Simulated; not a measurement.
**Al2O3: density, localisation and related maps**

The calculation's input:

```
crystal:
  lattice:
    - [1.4941662792, 0.8626573035, 5.717701094]
    - [-1.4941662792, 0.8626573035, 5.717701094]
    - [0.0, -1.725314607, 5.717701094]
  atoms:
    - { symbol: Al, position: [0.8070175507, 0.8070175507, 0.8070175507] }
    - { symbol: Al, position: [0.3066577902, 0.3066577902, 0.3066577902] }
    - { symbol: O, position: [0.9718568122, 0.9718568122, 0.9718568122] }
    - { symbol: O, position: [0.4178961341, 0.4178961341, 0.4178961341] }
    - { symbol: O, position: [0.1935706928, 0.1935706928, 0.1935706928] }
basis:
  ecutwfc: 520.0
kpoints:
  mp_grid: { grid: [9, 9, 9] }
hamiltonian:
  xc: lda
scf:
  occupations: { method: gaussian, width: 0.05 }
output:
  forces: true
  stress: true
  eigenvalues: true
  write_density: true
  write_potential: true
  elf: true
  volumetric_format: npy
```

Command:

```sh
dft run input.yaml --threads 1 --pin off --max-ram 2048MiB --backend cpu --events-out ev --progress --plain --runs-dir out
```

Below, planes, directions and counts refer to the conventional cell (a = 2.99 Å, b = 2.99 Å, c = 17.15 Å, α = 90.00°, β = 90.00°, γ = 120.00°).

Space group R3m; a structure from a database of computed crystals, not necessarily the ambient phase.

The calculation used an electronic-structure code, DFT LDA, scalar-relativistic, plane waves, PAW.

The density is the valence pseudo-density of a PAW calculation; it isn't the true density close to the nuclei.

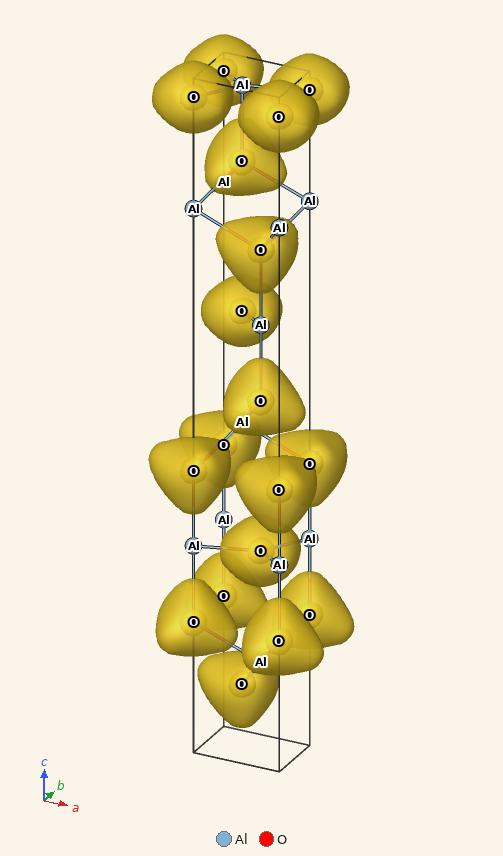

Figure 1. Isosurface of the electron localisation function at 0.65 (yellow), seen slightly off an axis. Core shells and regions of very low density are left out. Sticks mark near contacts.

Describe the localisation domains.

Answer. At this value the surface marks out nine regions on O in which the atom's valence shell and bonds are merged, counted in one cell of 15 atoms. Any copies at cell faces, edges or corners count once. Profiles from the grid: Al–O (1.73 Å): the ELF peaks at about 0.85 in the valence shell of O, 0.6 Å from its nucleus, and is about 0.85 at the midpoint. Al–O (1.91 Å): the ELF peaks at about 0.85 in the valence shell of O, 0.7 Å from its nucleus, and is about 0.80 at the midpoint.

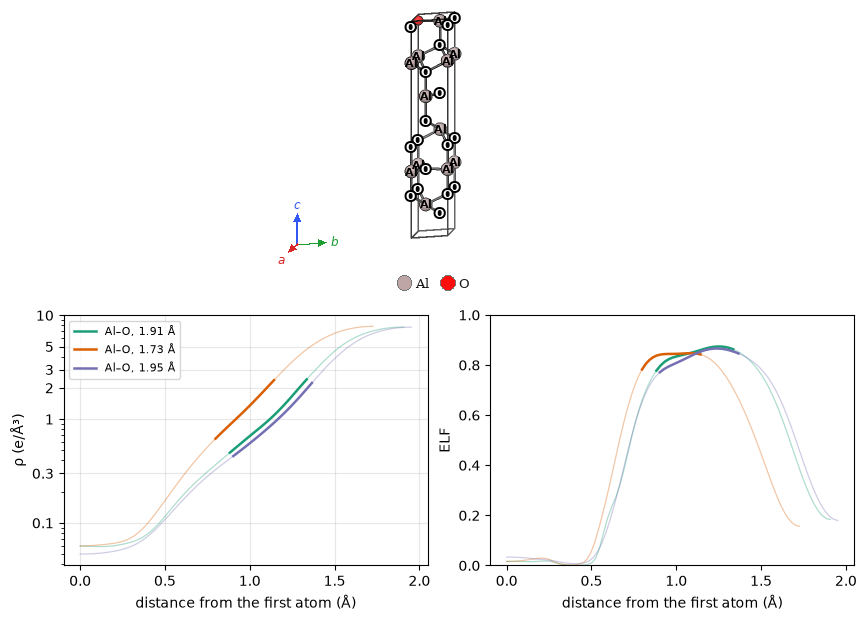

Figure 2. Valence charge density (pseudo) and ELF along straight lines between neighbouring atoms. Thin, pale parts lie inside the atomic spheres. The structure is drawn too.

Compare the contacts.

Answer. Al–O (1.91 Å): the density is about 0.6 e/Å³ at the midpoint; the ELF peaks at about 0.85 in the valence shell of O, 0.7 Å from its nucleus, and is about 0.80 at the midpoint.
Al–O (1.73 Å): ρ at the midpoint is about 0.82 e/Å³; the ELF peaks at about 0.85 in the valence shell of O, 0.6 Å from its nucleus, and is about 0.85 at the midpoint.
Al–O (1.95 Å): the density is about 0.54 e/Å³ at the midpoint; the ELF peaks at about 0.85 in the valence shell of O, 0.7 Å from its nucleus, and is about 0.80 at the midpoint.

Does the calculation give a band gap?

Answer. It is gapped, with a Kohn–Sham gap of 4.4 eV on the k-point mesh, an upper bound to the gap of this method.

Time and hardware: the LDA single point behind this (5 atoms in its input) took 5.5 s of wall time on one thread of Intel Xeon 6975P-C (Granite Rapids), with a peak memory of 0.43 GiB. The host was shared, so the time is rough. The program was a development build.
